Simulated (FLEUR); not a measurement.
# Lu: 5 runs along one coordinate

System: Lu (P6₃/mmc, 2 atoms in the cell).
Method: Kohn-Sham DFT of a periodic cell, LDA, all-electron, no spin polarisation (FLEUR MaX-R8.1 (later development tree)).

The 5 runs differ only in the geometry, by an even scaling of the cell at fixed fractional positions. The structure derives from an entry of the Crystallography Open Database.

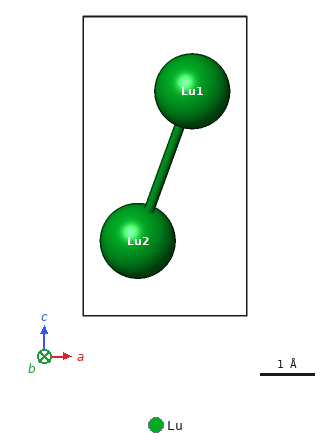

Figure 1. The structure of run 3 (ball-and-stick view of the cell of the calculation, along the b axis; atoms are numbered from 1 in the order of the input).

## Input of run 3
```
<?xml version="1.0" encoding="UTF-8" standalone="no"?>
<fleurInput fleurInputVersion="0.39">
   <comment>
      Lu                                                                                                  
   </comment>
   <calculationSetup>
      <cutoffs Kmax="4.1" Gmax="12.7" GmaxXC="12.7" numbands="0"/>
      <scfLoop itmax="60" minDistance="0.00001" maxIterBroyd="15" imix="Anderson" alpha="0.05" precondParam="0.0" spinf="2.0" sdNocoIR="T"/>
      <coreElectrons ctail="T" frcor="F" kcrel="0" coretail_lmax="0"/>
      <xcFunctional name="vwn" relativisticCorrections="F"/>
      <magnetism jspins="1"/>
      <soc l_soc="F" theta="0.0" phi="0.0" spav="F"/>
      <expertModes spex="0" secvar="F"/>
      <geometryOptimization l_f="F" forcealpha="1.0" forcemix="BFGS" epsdisp="0.00001" epsforce="0.00001"/>
      <ldaU l_linMix="F" mixParam="0.05" spinf="1.0"/>
   </calculationSetup>
   <cell>
      <bzIntegration valenceElectrons="50.0" mode="hist" fermiSmearingEnergy="0.00183747">
         <kPointListSelection listName="default-1"/>
         <!-- k-points included here -->
         <xi:include xmlns:xi="http://www.w3.org/2001/XInclude" href="kpts.xml"> </xi:include>
      </bzIntegration>
      <!-- symmetry operations included here -->
      <xi:include xmlns:xi="http://www.w3.org/2001/XInclude" href="sym.xml"> </xi:include>
      <bulkLattice scale="1.0">
         <bravaisMatrix>
            <row-1>    6.6198995870862598     0.0000000000000000     0.0000000000000000</row-1>
            <row-2>   -3.3099497935431299     5.7330012129239813     0.0000000000000000</row-2>
            <row-3>    0.0000000000000000     0.0000000000000000    10.4896807450421399</row-3>
         </bravaisMatrix>
      </bulkLattice>
   </cell>
   <atomSpecies>
      <species name="Lutetium (Lu)" element="Lu" atomicNumber="71">
         <mtSphere radius="2.66" gridPoints="879" logIncrement="0.015"/>
         <atomicCutoffs lmax="11" lnonsphr="8"/>
         <electronConfig flipSpins="F">
            <coreConfig>(1s1/2) (2s1/2) (2p1/2) (2p3/2) (3s1/2) (3p1/2) (3p3/2) (4s1/2) (3d3/2) (3d5/2) (4p1/2) (4p3/2) (4d3/2) (4d5/2)</coreConfig>
            <valenceConfig>(5s1/2) (5p1/2) (5p3/2) (6s1/2) (4f5/2) (4f7/2) (5d3/2) (5d5/2)</valenceConfig>
            <stateOccupation state="(5d3/2)" spinUp="0.200000" spinDown="0.200000"/>
            <stateOccupation state="(5d5/2)" spinUp="0.300000" spinDown="0.300000"/>
         </electronConfig>
         <energyParameters s="6" p="6" d="5" f="4"/>
         <lo type="SCLO" l="0" n="5" eDeriv="0"/>
         <lo type="SCLO" l="1" n="5" eDeriv="0"/>
         <lo type="SCLO" l="2" n="5" eDeriv="2"/>
         <lo type="SCLO" l="3" n="4" eDeriv="2"/>
      </species>
   </atomSpecies>
   <atomGroups>
      <atomGroup species="Lutetium (Lu)">
         <relPos label="                   1">-1.000/3.000 1.000/3.000 -1.000/4.000</relPos>
         <relPos label="                   2">1.000/3.000 -1.000/3.000 1.000/4.000</relPos>
         <force calculate="T" relaxXYZ="TTT"/>
      </atomGroup>
   </atomGroups>
   <output dos="F" band="F" slice="F">
      <checks vchk="F" cdinf="F"/>
      <bandDOS minEnergy="-.5*Htr" maxEnergy="0.5*Htr" sigma="0.015" storeEVData="T"/>
      <vacuumDOS vacdos="F" integ="F" star="F" nstars="0" locx1="0.0" locy1="0.0" locx2="0.0" locy2="0.0" nstm="0" tworkf="0.0"/>
      <unfoldingBand unfoldBand="F" supercellX="1" supercellY="1" supercellZ="1"/>
      <plotting iplot="0" polar="F">
         <plot TwoD="T" vec1="  1.0  0.0  0.0" vec2="  0.0  1.0  0.0" vec3="  0.0  0.0  1.0" zero="  0.0  0.0  0.0" file="plot"/>
      </plotting>
      <chargeDensitySlicing numkpt="0" minEigenval="0.0" maxEigenval="0.0" nnne="0" pallst="F"/>
      <specialOutput eonly="F"/>
      <moessbauerParams electricFieldGradient="T" isomerShift="T" coreHyperfine="T" valenceHyperfine="T"/>
      <magneticCircularDichroism mcd="F" energyLo="-10.0" energyUp="0.0"/>
   </output>
  <!-- We include the file relax.xml here to enable relaxations (see documentation) -->
  <xi:include xmlns:xi="http://www.w3.org/2001/XInclude" href="relax.xml"> <xi:fallback/> </xi:include>
</fleurInput>
```

Lattice vectors (Å) and fractional positions of run 3:
```
   3.503100    0.000000    0.000000
  -1.751550    3.033774    0.000000
   0.000000    0.000000    5.550900
Lu  0.666667  0.333333  0.750000
Lu  0.333333  0.666667  0.250000
```

Run 4 has the same physical settings and fractional positions; its lattice vectors (Å) are:
```
   3.549199    0.000000    0.000000
  -1.774599    3.073696    0.000000
   0.000000    0.000000    5.623947
```

## Results, with one run withheld

```csv
run,volume per atom (Å³),"free energy per atom, from the lowest run given (meV)"
1,27.727,0.00
2,28.317,13.50
3,29.496,49.51
4,30.676,?
5,31.266,121.90
```

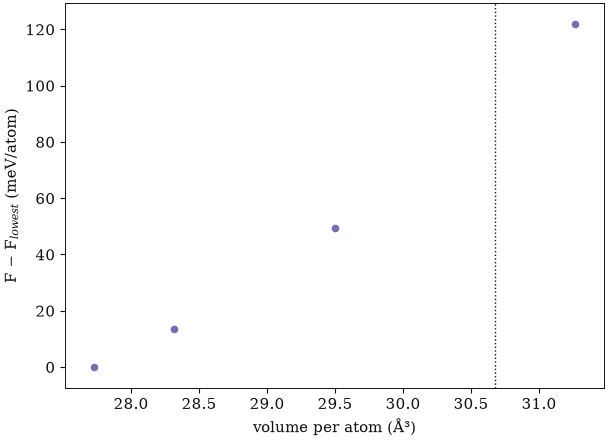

Figure 2. Free energy per atom of the runs given; the dotted line marks run 4.

Estimate the energy of run 4 from the others.

A quadratic polynomial in V^(−2/3) (the Birch–Murnaghan form), fitted to the 4 runs given, misses them by at most 0.02 meV per atom. With x = V^(−2/3) − 0.10558 Å⁻², it reads F = 37.771 − 13489 x + 8.2178e+05 x² (meV per atom). At run 4 it gives 95.68 meV per atom, and the run itself gives 95.61. The fit has no minimum inside this range.

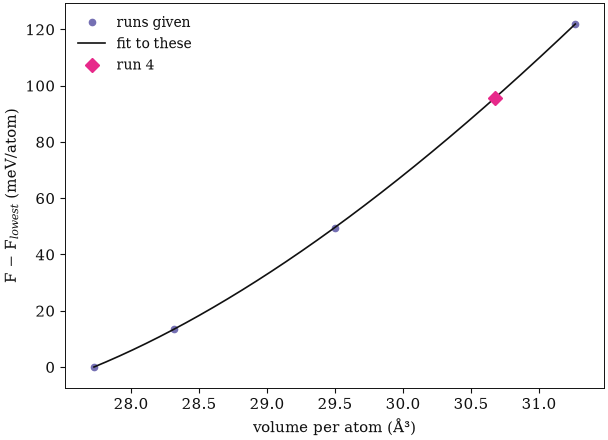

Figure 3. The fit and the withheld run.

## Output (run 4)
```
Welcome to FLEUR        (www.flapw.de)
      MaX-Release 8.1          (www.max-centre.eu)

 ========== k-point set info ==========
 Selected k-point list: default-1
 k-point list type: mesh
 9 x 9 x 5
 Number of k points: 36

 ------------Calculation Setup---------------------------
 Number of MPI-tasks      :            1
 Number of PE/node        :            1
 Number of OMP-threads    :            1
 Most efficient MPI parallelization for:
           1           2           3           4           6           9          12          18          36
 Additional eigenvalue parallelization possible
 Number of basis functions:          550
 Approximate size of matrices (H+S) per k-point:         0.005 GB
 --------------------------------------------------------

 Iteration:     1   Distance:       7.37785379 me/bohr^3

 Iteration:     2   Distance:       6.58982350 me/bohr^3

 Iteration:     3   Distance:       3.94742895 me/bohr^3

 Iteration:     4   Distance:       0.97610962 me/bohr^3

 Iteration:     5   Distance:       0.84040998 me/bohr^3

 Iteration:     6   Distance:       0.36923002 me/bohr^3

 Iteration:     7   Distance:       0.34283876 me/bohr^3

 Iteration:     8   Distance:       0.01683273 me/bohr^3

 Iteration:     9   Distance:       0.00450700 me/bohr^3

 Iteration:    10   Distance:       0.00097064 me/bohr^3

 Iteration:    11   Distance:       0.00015329 me/bohr^3

 Iteration:    12   Distance:       0.00012590 me/bohr^3

 Iteration:    13   Distance:       0.00002077 me/bohr^3

 Iteration:    14   Distance:       0.00000249 me/bohr^3

 ********************************************************************
 Run finished successfully
 Stop message:
   all done
 ********************************************************************
```

Wall times with 2 atoms in the input: LDA equation of state (4 runs), 36 to 42 s each; LDA band structure, 45 s. They ran on one thread of Arm Neoverse V2. Launch command of the longest: `inpgen -f crystal.txt -profile fastHighL; fleur_MPI; fleur_MPI (bands)`. Each time covers all that its run computed. The hosts were shared with other jobs.
